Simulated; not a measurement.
Consider CuI (Marshite, F-43m), space group F-43m.

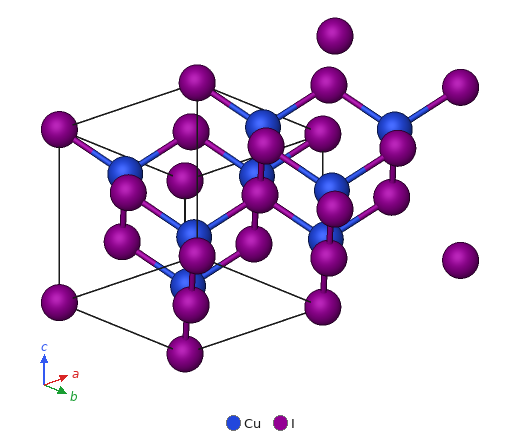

The structure (copper blue, iodine purple). Bonds to atoms that aren't drawn are left out. 2×1×1 conventional cells are drawn. Some periodic images of atoms are drawn too.

```
Cu I
1.0
     0.00000    2.93068    2.93068
     2.93068    0.00000    2.93068
     2.93068    2.93068    0.00000
Cu I
1 1
Direct
  0.25000 0.25000 0.25000
  0.00000 0.00000 0.00000
```

Level of theory: DFT LDA, scalar-relativistic, plane waves, PAW; PAW set soft_1. Settings: cutoff 420 eV, 12×12×12 k-mesh, fixed occupations, PAW set soft 1. Magnetic starts were tried first and their moments did not last, so the runs shown are non-magnetic; if the real compound is magnetic, its cell and modes can differ much. Spin-orbit coupling is left out, which can matter for the heavy elements here. The PAW files were made for PBE and serve the other functionals too.

The database entry behind the starting cell differs from later determinations by our own check (about 0.15 % long (mineral sample)), so it need not match the best structure at ambient conditions.

Q: Predict the static dielectric tensor (ions relaxed, fixed cell).

Cubic symmetry reduces a second-rank tensor to one number. Polar modes add to the electronic screening, so the static value lies above ε∞ (6.82 on average), here by 0.88. The static dielectric tensor (ions relaxed, fixed cell) is isotropic, 7.70.

Static dielectric tensor (ions relaxed, fixed cell):

```
7.70 0.00 0.00
0.00 7.70 0.00
0.00 0.00 7.70
```

Cost of the run (DFPT phonons and Raman tensors, LDA, CuI, 2 atoms, k-mesh 12×12×12, cutoff 420 eV): 2.2 min of wall time on 8 threads of AMD EPYC 7B13 (Zen 3), shared host.

[Logs are printed without paths, hosts, clocks, repeated set-up lines and the standing remarks that a program may print on its own settings, such as how far it seeks lower states.]

[Hosts, paths, dates, database ids (printed as entryN), source tags and the programs' standing remarks are cut or masked in the printed files.]
